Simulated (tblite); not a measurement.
# C5H10O2 (isopropyl acetate) at GFN2-xTB

What is the electronic atomisation energy of C5H10O2 (isopropyl acetate) at GFN2-xTB? The job is set up through a Python script.

Program for the calculation: tblite 0.8.0.

17 further runs of the same task are left out: 17 set aside as unsound or not needed.

**The experiment to reproduce.**

From CRC Handbook of Chemistry and Physics, for the gas at 298.15 K: atomisation enthalpy 6744.4 kJ/mol.

The runs below are set against these values where they give the same quantity.

## 1. The system as given

C5H10O2 has 17 atoms, charge 0, and is taken as a singlet. As SMILES, `CC(=O)OC(C)C`. The shape was relaxed beforehand at GFN2-xTB. This is one conformer, not always the lowest.

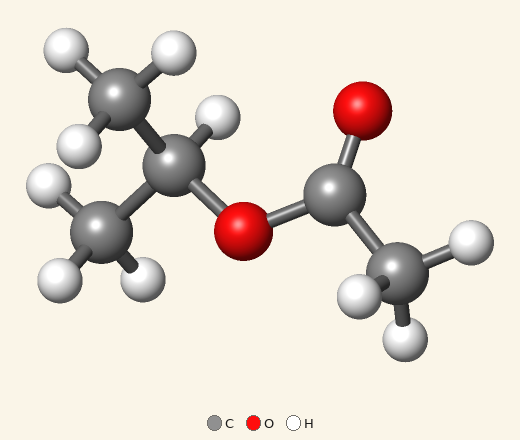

The structure, seen from a chosen angle (carbon grey, oxygen red, hydrogen white).

## 2. The harmonic vibrations at GFN2-xTB

The input, geom.xyz:

```xyz
17

C      2.260094     0.227348     1.610789
C      1.375621    -0.430577     0.582141
O      1.684476    -1.380081    -0.088540
O      0.191900     0.181052     0.519816
C     -0.774243    -0.324316    -0.418104
C     -0.515690     0.275720    -1.795979
C     -2.150309     0.039812     0.119773
H      1.776000     0.185853     2.583174
H      3.217255    -0.282934     1.648598
H      2.403894     1.272058     1.347237
H     -0.654228    -1.414571    -0.467586
H     -0.579405     1.360535    -1.748270
H      0.475262    -0.006402    -2.143440
H     -1.252647    -0.093879    -2.503127
H     -2.291539    -0.381436     1.111649
H     -2.918666    -0.348633    -0.542190
H     -2.247765     1.120464     0.184039
```

The input, job.py:

```python
import json
import numpy as np
from tblite.interface import Calculator
from tblite.interface import symbols_to_numbers
from ase.data import atomic_masses

symbols = list(map(str, np.loadtxt("geom.xyz", skiprows=2, usecols=0, dtype=str, ndmin=1)))
numbers = np.array(symbols_to_numbers(symbols))
positions = np.loadtxt("geom.xyz", skiprows=2, usecols=(1, 2, 3), ndmin=2) / 0.529177210903

calculator = Calculator("GFN2-xTB", numbers, positions, charge=0, uhf=0)
calculator.set("verbosity", 0)
calculator.set("accuracy", 0.01)
wfn = calculator.singlepoint()
h = 0.005  # bohr
n = positions.size
H, D = np.zeros((n, n)), np.zeros((n, 3))
for a in range(n):
    g, d = [], []
    for sign in (1, -1):
        x = positions.ravel().copy()
        x[a] += sign * h
        calculator.update(x.reshape(-1, 3))
        y = calculator.singlepoint()
        g.append(y.get('gradient').ravel())
        d.append(y.get('dipole'))
    H[a], D[a] = (g[0] - g[1]) / (2 * h), (d[0] - d[1]) / (2 * h)
mass = np.repeat(atomic_masses[numbers], 3)
H = (H + H.T) / 2 / np.sqrt(np.outer(mass, mass))
# project out translations and rotations
com = positions - atomic_masses[numbers] @ positions / atomic_masses[numbers].sum()
T = [np.tile(v, len(numbers)) for v in np.eye(3)] + [np.cross(com, v).ravel() for v in np.eye(3)]
U, sv, _ = np.linalg.svd((np.array(T) * np.sqrt(mass)).T)
Q = U[:, (sv > 1e-3 * sv.max()).sum():]
w, V = np.linalg.eigh(Q.T @ H @ Q)
freq = np.sign(w) * np.sqrt(np.abs(w)) * 5140.487
inten = (((Q @ V).T / np.sqrt(mass)) @ D) ** 2
inten = inten.sum(axis=1) * 974.88
print(f"E = {wfn.get('energy'):.8f} Eh, max gradient {np.abs(wfn.get('gradient')).max():.2e} Eh/bohr")
print("mode   frequency/cm^-1   IR/(km/mol)")
for i, (v, s) in enumerate(zip(freq, inten), 1):
    print(f"{i:4d} {v:14.2f} {s:14.3f}")
zpe = freq[freq > 0].sum() / 2 / 219474.63
print(f"imaginary modes: {(freq < -10).sum()}, zero-point energy {zpe:.6f} Eh = {zpe * 627.5095:.4f} kcal/mol")
out = {k: np.asarray(wfn.get(k)).tolist() for k in ("energy", "gradient", "charges", "dipole", "orbital-energies", "orbital-occupations")}
out.update(symbols=symbols, positions=(positions * 0.529177210903).tolist(), frequencies=freq.tolist(), intensities=inten.tolist(), zpe=zpe)
json.dump(out, open("results.json", "w"))
```

Command:

```bash
python job.py
```

Output:

```text
E = -23.95663504 Eh, max gradient 2.68e-05 Eh/bohr
mode   frequency/cm^-1   IR/(km/mol)
   1         -37.10          0.652
   2          48.02          2.251
   3         111.39          3.190
   4         171.29          3.550
   5         183.93          2.386
   6         228.12          1.565
   7         300.04          1.971
   8         385.21          2.320
   9         417.13          5.900
  10         467.86          0.854
  11         587.60         16.058
  12         624.15          8.843
  13         860.72          4.841
  14         926.83          7.255
  15         944.36          1.881
  16         971.26          0.183
  17         979.88          3.476
  18        1005.60         33.234
  19        1011.45         32.249
  20        1137.79        137.999
  21        1155.07         33.341
  22        1179.74         13.053
  23        1211.46        358.821
  24        1303.67          5.981
  25        1313.82          8.057
  26        1365.73         36.375
  27        1394.51         12.000
  28        1406.69          5.323
  29        1446.20          9.186
  30        1446.30         16.839
  31        1473.95          2.002
  32        1482.33          2.442
  33        1485.76          1.822
  34        1495.29          6.909
  35        1779.66        453.081
  36        2905.82         24.542
  37        3037.12          6.739
  38        3037.49         10.866
  39        3042.29          2.414
  40        3045.03         22.182
  41        3046.86         21.109
  42        3048.84         17.735
  43        3049.98         10.341
  44        3054.85         49.918
  45        3069.70          9.832
imaginary modes: 1, zero-point energy 0.142706 Eh = 89.5495 kcal/mol
```

It took 2.7 s on 1 thread of Intel Xeon at 2.50GHz (Skylake/Cascade Lake), shared host.

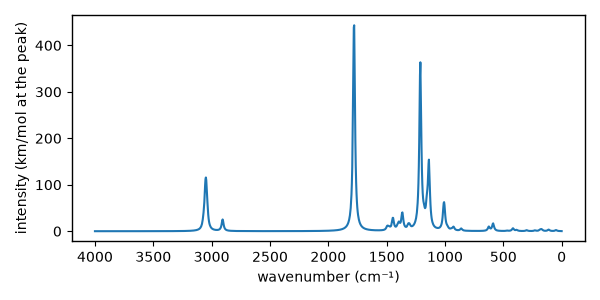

Harmonic infrared spectrum, unscaled, lines broadened by 10 cm⁻¹.

## 3. The C atom: the energy at GFN2-xTB

The input, calc.py:

```python
"""GFN2-xTB single point"""
import json
import numpy as np
from tblite.interface import Calculator
from tblite.interface import symbols_to_numbers

geometry = """
C      0.000000     0.000000     0.000000
"""
lines = [l.split() for l in geometry.strip().splitlines()]
symbols = [l[0] for l in lines]
numbers = np.array(symbols_to_numbers(symbols))
positions = np.array([l[1:4] for l in lines], float) / 0.52917721

xtb = Calculator("GFN2-xTB", numbers, positions, charge=0, uhf=2)
xtb.set("verbosity", 0)
xtb.set("accuracy", 0.1)
xtb.add("spin-polarization", 1.0)
wfn = xtb.singlepoint()

print(f"E(total): {wfn.get('energy') * 627.5095:.8f} kcal/mol")
eps = np.atleast_2d(wfn.get("orbital-energies")) * 27.211386
occ = np.atleast_2d(wfn.get("orbital-occupations"))
filled = occ.sum(axis=0) if eps.shape[0] == 1 else occ[0]
homo = np.nonzero(filled > 0.5)[0].max()
print(f"HOMO {eps[0, homo]:.4f} eV")
if homo + 1 < eps.shape[1]:
    print(f"LUMO {eps[0, homo + 1]:.4f} eV, gap {eps[0, homo + 1] - eps[0, homo]:.4f} eV")
mu = wfn.get("dipole") * 2.541746
print(f"dipole: {np.linalg.norm(mu):.4f} D, components " + " ".join(f"{c:.4f}" for c in mu))
q = wfn.get("charges")
print("Charges:", " ".join(f"{s}{i + 1}={c:+.4f}" for i, (s, c) in enumerate(zip(symbols, q))))
out = {k: np.asarray(wfn.get(k)).tolist() for k in ("energy", "gradient", "charges", "dipole", "orbital-energies", "orbital-occupations")}
out.update(symbols=symbols, positions=(positions * 0.529177210903).tolist())
json.dump(out, open("results.json", "w"))
```

Run the same way, it converges to -1.83865 Eh (log not shown).

## 4. The H atom: a single-point energy at GFN2-xTB

The input, start.xyz:

```xyz
1

H      0.000000     0.000000     0.000000
```

The input, job.py:

```python
import json
import numpy as np
from tblite.interface import Calculator
from tblite.interface import symbols_to_numbers

symbols = list(map(str, np.loadtxt("start.xyz", skiprows=2, usecols=0, dtype=str, ndmin=1)))
numbers = np.array(symbols_to_numbers(symbols))
positions = np.loadtxt("start.xyz", skiprows=2, usecols=(1, 2, 3), ndmin=2) / 0.5291772

tb = Calculator("GFN2-xTB", numbers, positions, charge=0, uhf=1)
tb.set("accuracy", 0.1)
tb.add("spin-polarization", 1.0)
wfn = tb.singlepoint()

print(f"total energy: {wfn.get('energy') * 627.5095:.8f} kcal/mol")
eps = np.atleast_2d(wfn.get("orbital-energies")) * 27.211386
occ = np.atleast_2d(wfn.get("orbital-occupations"))
filled = occ.sum(axis=0) if eps.shape[0] == 1 else occ[0]
homo = np.nonzero(filled > 0.5)[0].max()
print(f"HOMO {eps[0, homo]:.4f} eV")
if homo + 1 < eps.shape[1]:
    print(f"LUMO {eps[0, homo + 1]:.4f} eV, gap {eps[0, homo + 1] - eps[0, homo]:.4f} eV")
mu = wfn.get("dipole") * 2.541746
print(f"dipole: {np.linalg.norm(mu):.4f} D, components " + " ".join(f"{c:.4f}" for c in mu))
q = wfn.get("charges")
print("Charges:", " ".join(f"{s}{i + 1}={c:+.4f}" for i, (s, c) in enumerate(zip(symbols, q))))
out = {k: np.asarray(wfn.get(k)).tolist() for k in ("energy", "gradient", "charges", "dipole", "orbital-energies", "orbital-occupations")}
out.update(symbols=symbols, positions=(positions * 0.529177210903).tolist())
json.dump(out, open("results.json", "w"))
```

Run the same way, it converges to -0.42930 Eh (log not shown).

## 5. The O atom: the energy at GFN2-xTB

The input, job.py:

```python
import json
import numpy as np
from tblite.interface import Calculator

symbols = ["O"]
numbers = np.array([8])
positions = np.array([
    [0.000000, 0.000000, 0.000000],
]) / 0.5291772

calculator = Calculator("GFN2-xTB", numbers, positions, charge=0, uhf=2)
calculator.set("accuracy", 0.1)
calculator.add("spin-polarization", 1.0)
result = calculator.singlepoint()

print(f"E(total): {result.get('energy') * 627.5095:.8f} kcal/mol")
eps = np.atleast_2d(result.get("orbital-energies")) * 27.211386
occ = np.atleast_2d(result.get("orbital-occupations"))
filled = occ.sum(axis=0) if eps.shape[0] == 1 else occ[0]
homo = np.nonzero(filled > 0.5)[0].max()
print("  MO   occupation   energy/eV")
for i in range(max(0, homo - 4), min(eps.shape[1], homo + 5)):
    print(f"{i + 1:4d} {filled[i]:10.4f} {eps[0, i]:12.4f}")
mu = result.get("dipole") * 2.541746
print(f"|mu|: {np.linalg.norm(mu):.4f} D, components " + " ".join(f"{c:.4f}" for c in mu))
q = result.get("charges")
print("Charges:", " ".join(f"{s}{i + 1}={c:+.4f}" for i, (s, c) in enumerate(zip(symbols, q))))
out = {k: np.asarray(result.get(k)).tolist() for k in ("energy", "gradient", "charges", "dipole", "orbital-energies", "orbital-occupations")}
out.update(symbols=symbols, positions=(positions * 0.529177210903).tolist())
json.dump(out, open("results.json", "w"))
```

Run the same way, it converges to -3.82331 Eh (log not shown).

## 6. Outcome

Level: GFN2-xTB.

```
                                     quantity                 value
                       molecule: total energy          -23.95664 Eh
                      molecule: dipole moment                2.54 D
                        molecule: HOMO energy             -11.26 eV
                        molecule: LUMO energy              -6.08 eV
                      molecule: HOMO–LUMO gap               5.17 eV
           molecule: largest force on an atom            0.002 eV/Å
         molecule: lowest harmonic wavenumber  37i cm⁻¹ (imaginary)
        molecule: highest harmonic wavenumber             3070 cm⁻¹
                         C atom: total energy           -1.83865 Eh
                        C atom: dipole moment                0.00 D
C atom: HOMO energy (as the program lists it)             -14.11 eV
             C atom: largest force on an atom            0.000 eV/Å
                         H atom: total energy           -0.42930 Eh
                        H atom: dipole moment                0.00 D
H atom: HOMO energy (as the program lists it)             -12.66 eV
             H atom: largest force on an atom            0.000 eV/Å
                         O atom: total energy           -3.82331 Eh
                        O atom: dipole moment                0.00 D
O atom: HOMO energy (as the program lists it)             -17.02 eV
             O atom: largest force on an atom            0.000 eV/Å
                electronic atomisation energy             76.841 eV
```

What this shows: Taking the molecule apart into free atoms costs 76.84 eV (1772 kcal/mol), before zero-point energy and without spin-orbit coupling. With the thermal term of GFN1-xTB and the atoms' spin-orbit lowering this is an atomisation enthalpy of 7116 kJ/mol at 298 K; the measured one is 6744 kJ/mol (CRC Handbook of Chemistry and Physics), an error of +372 kJ/mol. Tight-binding and semi-empirical models aren't fitted to free atoms, so this value can be far from the true one. 1 mode is imaginary (lowest 37i cm⁻¹); so small a value may be numerical noise or a very soft motion.
